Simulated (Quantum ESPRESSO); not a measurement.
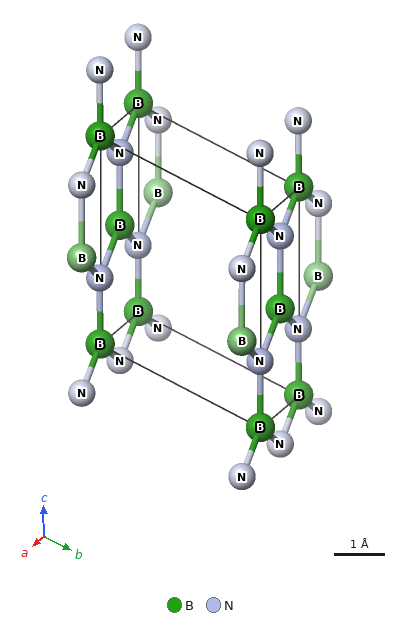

**Figure 1.** The structure as given in the input (ball-and-stick view of the cell of the calculation, seen slightly off an axis; neighbours outside the cell are drawn fainter). An atom can appear more than once, as a periodic image.

**Run report: BN, single-point calculation**

System: BN (P1, 4 atoms in the cell).
Method: Kohn-Sham DFT of a periodic cell, optB86b-vdW, GBRV 1.5 PBEsol, no spin polarisation (Quantum ESPRESSO 7.5).

The structure derives from a Materials Project entry.

**Input file**
```python
import numpy as np
from ase.calculators.espresso import Espresso, EspressoProfile
from ase import Atoms

atoms = Atoms(['B', 'B', 'N', 'N'],
              cell=[[1.25112178, -2.1670065, 0.0], [1.25112178, 0.7223355, 3.3729344], [-3.75336535, -2.1670065, 0.0]],
              scaled_positions=[[0.50262626, 0.00139301, 0.49740653], [0.99737374, 0.99663419, 0.00193587], [0.48913675, 0.99912968, 0.84365533], [0.01086325, 0.99744112, 0.32186827]],
              pbc=True)

input_data = {
    'control': {'calculation': 'scf', 'prefix': 'pwscf', 'outdir': './tmp', 'tprnfor': True, 'tstress': True, 'disk_io': 'nowf'},
    'system': {'ecutwfc': 45.0, 'ecutrho': 360.0, 'nbnd': 14, 'input_dft': 'vdw-df-ob86', 'occupations': 'smearing', 'smearing': 'mp', 'degauss': 0.00367493},
    'electrons': {'conv_thr': 8e-10, 'electron_maxstep': 120, 'mixing_beta': 0.5},
}
pseudopotentials = {'N': 'n_pbesol_v1.2.uspp.F.UPF', 'B': 'b_pbesol_v1.4.uspp.F.UPF'}
profile = EspressoProfile(command='pw.x', pseudo_dir='pseudo')
dft = Espresso(profile=profile, input_data=input_data, pseudopotentials=pseudopotentials, kpts=(11, 8, 7), koffset=(0, 0, 0))
atoms.calc = dft

print(f'energy {atoms.get_potential_energy():.8f} eV')
print('forces (eV/A)')
print(np.round(atoms.get_forces(), 6))
print('stress (eV/A^3, Voigt)')
print(np.round(atoms.get_stress(), 8))
print(f'Fermi level {dft.get_fermi_level():.4f} eV')
```

Hardware: 1 thread of AMD EPYC (Zen 5), 16 GiB of memory available, shared host.

Launched with:
```bash
OMP_NUM_THREADS=1 python run.py
```

**Output**
```
energy -728.36750092 eV
forces (eV/A)
[[-0.436888 -0.752543 -0.121172]
 [ 0.752871  1.216656  0.10187 ]
 [ 3.211818  0.475286 -0.045069]
 [-3.527802 -0.939399  0.064371]]
stress (eV/A^3, Voigt)
[-0.04513479 -0.03347786  0.00745269  0.00027361 -0.00034523 -0.00617736]
Fermi level 7.2463 eV
```

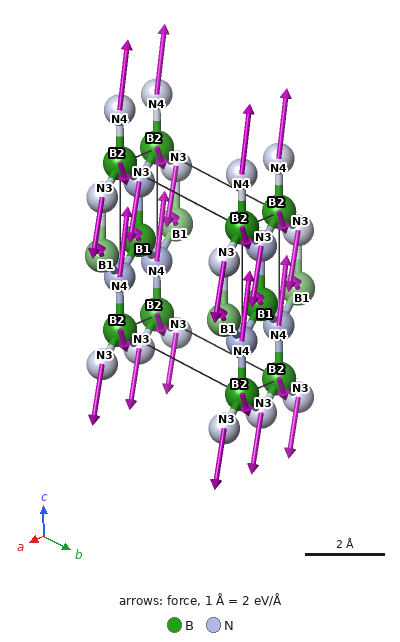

**Figure 2.** Forces on the atoms as pink arrows (ball-and-stick view of the cell of the calculation, seen slightly off an axis; neighbours outside the cell are drawn fainter; atoms are numbered from 1 in the order of the input). The largest act on N4 (3.65 eV/Å); N3 (3.25 eV/Å); B2 (1.43 eV/Å). The geometry is not a stationary point of this energy.

**Key numbers**

| quantity | value |
| --- | --- |
| outcome | converged |
| space group (tolerance 0.01 Å) | P1 (1) |
| electrons treated | 16 |
| free energy | −728.3676 eV |
| Fermi energy | 7.246 eV |
| gap on the k-point mesh | 4.13 eV |
| pressure | 3.80 GPa |
| largest force (length of the vector) | 3.651 eV/Å |
| wall time | 1.7 min |
| peak memory | 0.17 GiB |

Further notes kept with the run: potentials made for another functional. Points of doubt noted for this run: potentials made for another functional.
